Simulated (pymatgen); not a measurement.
# X-ray and neutron powder patterns of MnB₄

MnB₄, orthorhombic, space group Pnnm (No. 58); a = 4.593 Å, b = 5.332 Å and c = 2.937 Å (computed by DFT). The two patterns below are simulations from the same structure, for Cu Kα radiation (1.5418 Å) and neutrons of 1.494 Å (without magnetic scattering). The axis Q = 4π sin θ/λ doesn’t depend on the wavelength, so lines of the same planes stand at the same place.

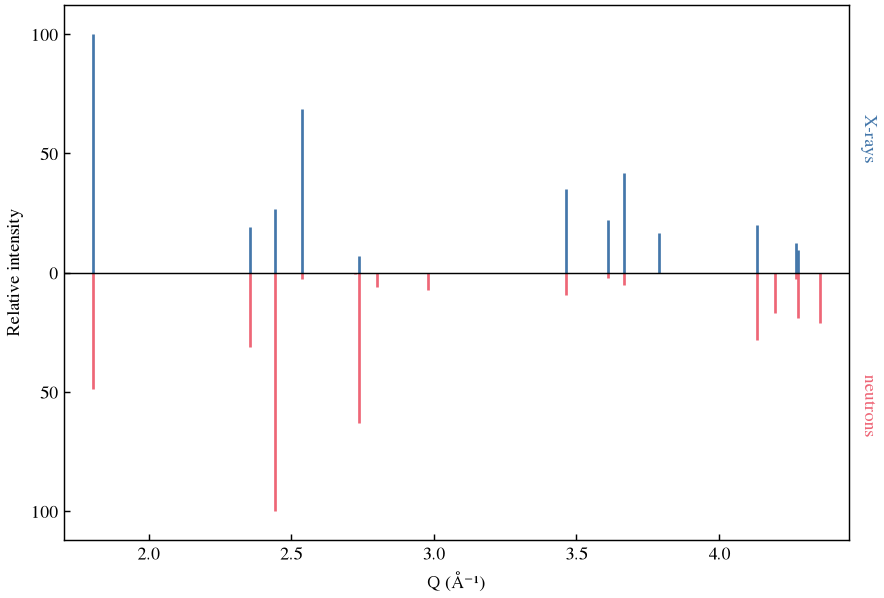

In the range that both cover, (110) (d = 3.480 Å) is the strongest line with X-rays and (011) (d = 2.573 Å) with neutrons. (011) goes from 27 % with X-rays to 100 % with neutrons. (101) goes from 68 % with X-rays to 2 % with neutrons. X-rays scatter from electrons, so Mn with 25 of them outweighs B with 5, and the atoms' scattering falls off towards high Q. Neutrons scatter from nuclei, without such a fall-off, and with scattering lengths that have nothing to do with the number of electrons: −3.7 fm for Mn and 5.3 fm for B. The negative sign of Mn means a phase opposite to that of the other nuclei. The X-ray pattern was computed with the atoms at rest, the neutron pattern with B factors of 0.8 to 1.2 Å². Both patterns are scaled to their strongest line in the range shown; lines under about 2 % are missing. The structure is taken as given: this run doesn't tell whether it is the form that the compound takes at room conditions.

Wall times of the underlying runs (pymatgen, MnB4), all on 1 thread of AMD EPYC 9R45 (Zen 5), shared host:

| run | wall time |
| --- | --- |
| X-ray powder pattern | 1.7 s |
| neutron powder pattern | 1.8 s |
